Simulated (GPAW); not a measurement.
# Dielectric function and optical constants of ZnO (zincite)

Wanted: where ZnO (zincite) starts to absorb, how strongly, and its refractive index.

Method: DFT, PBE, plane-wave PAW (GPAW data sets), scalar-relativistic, RPA, optical limit, in GPAW 26.7.0.

### Step 1. Set-up

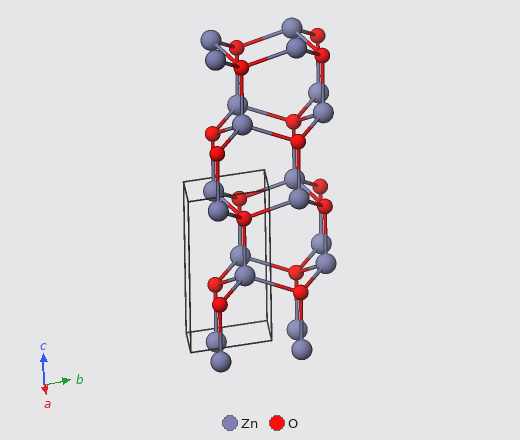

The starting structure, seen slightly off an axis (zinc blue, oxygen red). 2×2×2 cells are drawn. Some periodic images of atoms are drawn too.

Coordinates:

```cif
data_structure
_symmetry_space_group_name_H-M 'P6_3mc'
_symmetry_Int_Tables_number 186
_cell_length_a 3.2493
_cell_length_b 3.2493
_cell_length_c 5.2057
_cell_angle_alpha 90.000
_cell_angle_beta 90.000
_cell_angle_gamma 120.000
_cell_volume 47.60
loop_
_atom_site_label
_atom_site_type_symbol
_atom_site_symmetry_multiplicity
_atom_site_Wyckoff_symbol
_atom_site_fract_x
_atom_site_fract_y
_atom_site_fract_z
_atom_site_occupancy
Zn1 Zn 2 b 0.66667 0.33333 0.00000 1
O1 O 2 b 0.33333 0.66667 0.87901 1
```

### Step 2. Dielectric function, RPA

Local fields let the induced charge screen the field inside the cell, which as a rule lowers ε, most along directions where the density is uneven.

Contents of df.py:

```python
from gpaw.response.df import DielectricFunction

df = DielectricFunction('full.gpw', frequencies={'type': 'nonlinear', 'domega0': 0.03, 'omega2': 8},
                        ecut=50,
                        eta=0.15,
                        nbands=42,
                        txt='df.txt')
for direction in ['x', 'z']:
    df.get_dielectric_function(xc='RPA', direction=direction, filename=f'df_{direction}.csv')
```

Launch:

```sh
OMP_NUM_THREADS=1 python df.py
```

Numbers of over 12 decimals in the logs are rounded to 6 here.

The program printed:

```text
Using integrator: PointIntegrator
NonLinearFrequencyDescriptor(from 0.000 to 53.918 eV, 475 points)
Nonperiodic BCs:  [False False False]
Using integrator: PointIntegrator
NonLinearFrequencyDescriptor(from 0.000 to 53.918 eV, 475 points)
Nonperiodic BCs:  [False False False]

Calculating chi0 body with:
    Ground state adapter containing:
    Number of spins: 1
    Number of kpoints: 864
    Number of irreducible kpoints: 100
    Number of completely occupied states: 18
    Number of partially occupied states: 18

    Linear response parametrization:
    q_c: [0.0, 0.0, 0.0]
    Number of frequency points: 475
    Planewave cutoff: 50.0
    Number of bands: 42
    Number of planewaves: 37
    Broadening (eta): 0.15

Integrating chi0 body.

Symmetries of q_c:
    Direct symmetries (Uq -> q): 6
    Indirect symmetries (TUq -> q): 6
In total 12 allowed symmetries.

100 groups of equivalent kpoints. 88.425926% reduction.

Integral kind: spectral function

Calculating chi0 optical extensions with:
    Ground state adapter containing:
    Number of spins: 1
    Number of kpoints: 864
    Number of irreducible kpoints: 100
    Number of completely occupied states: 18
    Number of partially occupied states: 18

    Linear response parametrization:
    Number of frequency points: 475
    Planewave cutoff: 50.0
    Number of bands: 42
    Number of planewaves: 37
    Broadening (eta): 0.15
Integrating chi0 head and wings.

Symmetries of q_c:
    Direct symmetries (Uq -> q): 6
    Indirect symmetries (TUq -> q): 6
In total 12 allowed symmetries.

100 groups of equivalent kpoints. 88.425926% reduction.

Integral kind: spectral function wings
```

It took 16 s on 1 thread of Intel Xeon Platinum 8488C (Sapphire Rapids), shared host; peak memory 0.26 GiB.

This step gave:

* electronic dielectric constant ε∞, mean over x, y and z (by symmetry where fewer were run): 5.508
* main peak of Im epsilon, first axis: 10.58 eV

The Im ε has structure finer than the step of the table below, so its rows give means over 1 eV, whole bins alone (the curve runs from 0 to 14.0 eV). Peaks (eV: height): E ∥ x 0.8: 1.97, 1.4: 2.23, 1.9: 2.38, 3.6: 2.06, 4.7: 1.96, 7.0: 2.94, 10.6: 3.99; E ∥ z 1.5: 2.81, 4.7: 2.41, 6.1: 2.84, 7.0: 3.96, 8.3: 2.54, 10.8: 3.37, 12.0: 3.99.

Values under the direct gap are tails of Lorentzian lines. Im ε against photon energy; means over each step:

```
photon energy (eV)  E ∥ x  E ∥ z
                 1   1.35   1.36
                 2   1.67   1.72
                 3   1.61   1.73
                 4   1.57   1.65
                 5   1.73   1.82
                 6   2.28   2.27
                 7   2.53   2.95
                 8   2.06   2.25
                 9   2.20   2.37
                10   3.44   2.22
                11   3.49   3.00
                12   3.04   3.53
                13   2.91   3.57
```

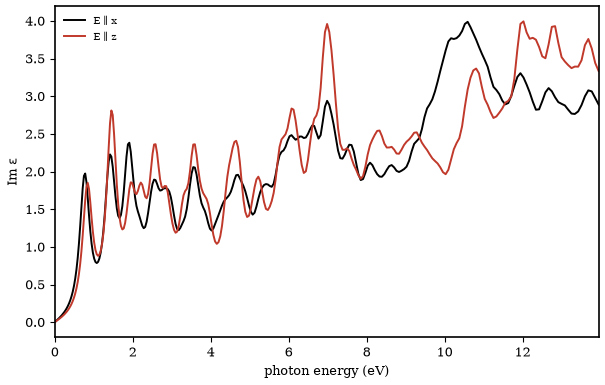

Im ε, plotted against photon energy.

Re ε against photon energy:

```
photon energy (eV)  E ∥ x  E ∥ z
                 0   5.51   5.50
                 1   4.70   4.82
                 2   3.64   4.36
                 3   3.41   3.45
                 4   3.48   3.16
                 5   3.34   3.56
                 6   3.58   3.72
                 7   2.75   2.69
                 8   2.67   2.76
                 9   3.04   2.42
                10   2.97   2.40
                11   1.16   1.81
                12  0.938   1.85
                13  0.533  0.426
```

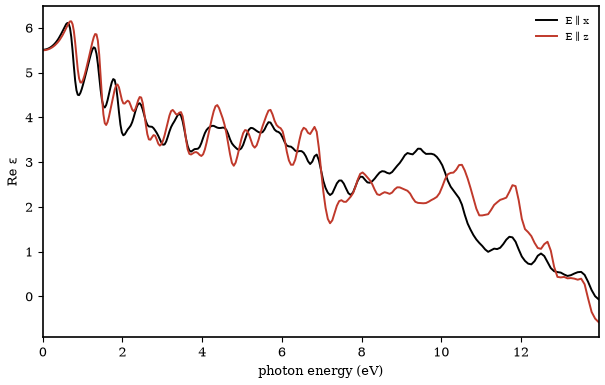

Re ε against photon energy.

The Im ε, E ∥ x has structure finer than the step of the table below, so its rows give means over 1 eV, whole bins alone (the curve runs from 0 to 14.0 eV). Peaks (eV: height): without local fields 0.8: 1.95, 1.4: 2.19, 1.9: 2.33, 2.5: 1.84, 3.6: 2.00, 7.0: 3.11, 10.5: 4.61; with local fields 0.8: 1.97, 1.4: 2.23, 1.9: 2.38, 3.6: 2.06, 4.7: 1.96, 7.0: 2.94, 10.6: 3.99.

Values under the direct gap are tails of Lorentzian lines. The Im ε, E ∥ x by photon energy; means over each step:

```
photon energy (eV)  without local fields  with local fields
                 1                  1.33               1.35
                 2                  1.63               1.67
                 3                  1.56               1.61
                 4                  1.53               1.57
                 5                  1.71               1.73
                 6                  2.31               2.28
                 7                  2.67               2.53
                 8                  2.28               2.06
                 9                  2.59               2.20
                10                  4.07               3.44
                11                  4.00               3.49
                12                  3.54               3.04
                13                  3.40               2.91
```

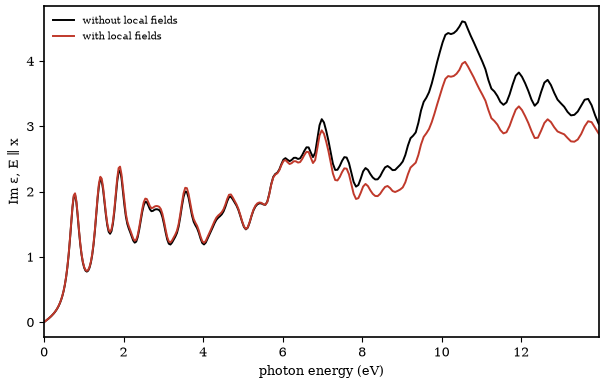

Im ε, E ∥ x, plotted against photon energy.

The loss function −Im 1/ε at q → 0 has structure finer than the step of the table below, so its rows give means over 1 eV, whole bins alone (the curve runs from 0 to 14.0 eV). Peaks (eV: height): E ∥ x 2.0: 0.117, 3.7: 0.131, 7.7: 0.220, 13.3: 0.351; E ∥ z 3.7: 0.142, 4.7: 0.158, 6.2: 0.167, 7.3: 0.270, 9.5: 0.239, 11.2: 0.250, 13.3: 0.292.

Values under the direct gap are tails of Lorentzian lines. Table of loss function −Im 1/ε at q → 0 by energy loss; means over each step:

```
energy loss (eV)   E ∥ x   E ∥ z
               1  0.0468  0.0425
               2  0.0825  0.0796
               3  0.0956  0.0988
               4   0.103   0.106
               5   0.110   0.119
               6   0.128   0.125
               7   0.182   0.185
               8   0.192   0.206
               9   0.158   0.217
              10   0.171   0.205
              11   0.255   0.221
              12   0.296   0.220
              13   0.330   0.271
```

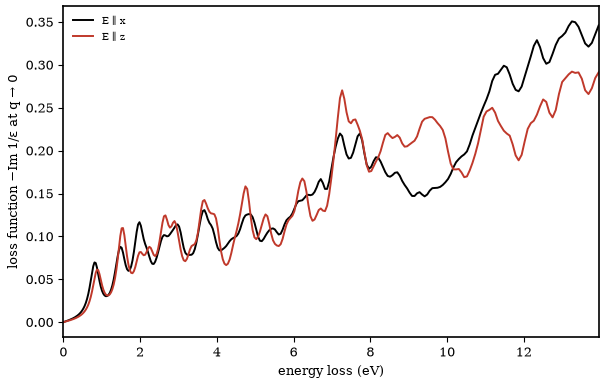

Loss function −Im 1/ε at q → 0, plotted against energy loss.

The reflectivity at normal incidence has structure finer than the step of the table below, so its rows give means over 1 eV, whole bins alone (the curve runs from 0 to 14.0 eV). Peaks (eV: height): E ∥ x 0.7: 18.6, 1.3: 17.7, 1.8: 16.4, 2.5: 14.2, 7.0: 15.5, 10.7: 20.9, 12.0: 19.9; E ∥ z 0.7: 18.6, 1.4: 19.0, 2.5: 15.6, 3.5: 14.8, 6.1: 15.8, 7.0: 19.9, 10.8: 17.5.

Table of reflectivity at normal incidence by photon energy; means over each step:

```
photon energy (eV)  E ∥ x (%)  E ∥ z (%)
                 1       16.4       17.2
                 2       13.8       14.3
                 3       12.5       12.9
                 4       11.8       12.2
                 5       12.3       12.3
                 6       14.0       14.2
                 7       13.7       16.0
                 8       11.3       12.0
                 9       12.6       12.5
                10       17.8       11.9
                11       19.8       15.8
                12       18.4       19.0
                13       19.6       22.7
```

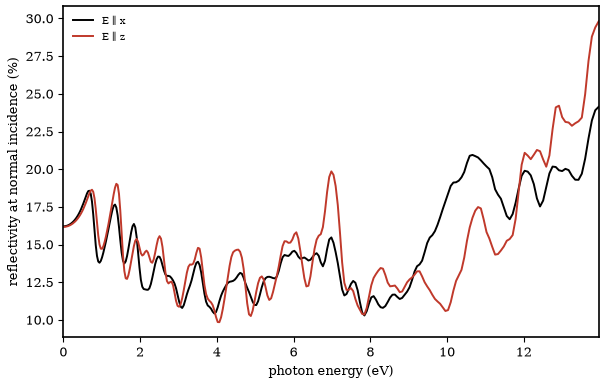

Reflectivity at normal incidence, plotted against photon energy.

At chosen wavelengths:

```
wavelength (nm)   n x    k x  R (%) x   1/α x   n z    k z  R (%) z   1/α z
           1550  2.26  0.421     16.4  293 nm  2.43  0.355     18.2  347 nm
           1064  2.30  0.194     15.9  436 nm  2.33  0.199     16.2  425 nm
            800  2.10  0.407     14.0  156 nm  2.05  0.540     14.5  118 nm
            450  1.99  0.441     12.9   81 nm  1.95  0.461     12.5   78 nm
            365  2.05  0.377     13.2   77 nm  2.07  0.434     13.8   67 nm
            308  1.91  0.319     10.8   77 nm  1.82  0.355      9.9   69 nm
            193  1.91  0.641     14.0   24 nm  1.92  0.520     12.7   30 nm
```

Below the direct gap, k and the depth come from the tails of the Lorentzian lines, not from transitions.

Rows near the edge hang on the gap, which this functional as a rule makes too small, and phonon-assisted absorption is left out.

### Step 3. What came out

```json
{
  "electronic dielectric constant ε∞, mean over x, y and z (by symmetry where fewer were run) (RPA)": "5.51",
  "main peak of Im epsilon, first axis": "10.6 eV"
}
```

**Reading.** At this level (PBE, RPA) ZnO has a mean ε∞ = 5.51 and n = 2.26 at 1550 nm (E ∥ x), and Im ε peaks at 10.6 eV (E ∥ x). Local fields change the static value along x from 5.63 to 5.51 (-2 %). Distinct maxima of Im ε, read by a parabola through the highest points, lie at 10.58 eV (4.0), 11.94 eV (3.3), 12.67 eV (3.1) and 13.72 eV (3.1) for E ∥ x. The static values by axis are 5.51 (x), 5.50 (z). Excitons and phonon-assisted transitions are missing; PBE gaps are as a rule too small, which pulls the onset down and ε∞ up. The sum runs over mesh points, so small or evenly spaced maxima can still be ripples of the mesh. In this version of GPAW the matrix elements of the optical limit are incomplete, which can lower ε − 1 by up to a tenth where first-row anions or d states rule, and shift it by more in d metals.

[Machine, clock and banner lines and Python warnings are left out of the logs.]

[Logs are printed without paths, hosts, clocks, repeated set-up lines and the standing remarks that a program may print on its own settings, such as how far it seeks lower states.]

[Hosts, paths, dates, database ids (printed as entryN), source tags and the programs' standing remarks are cut or masked in the printed files.]
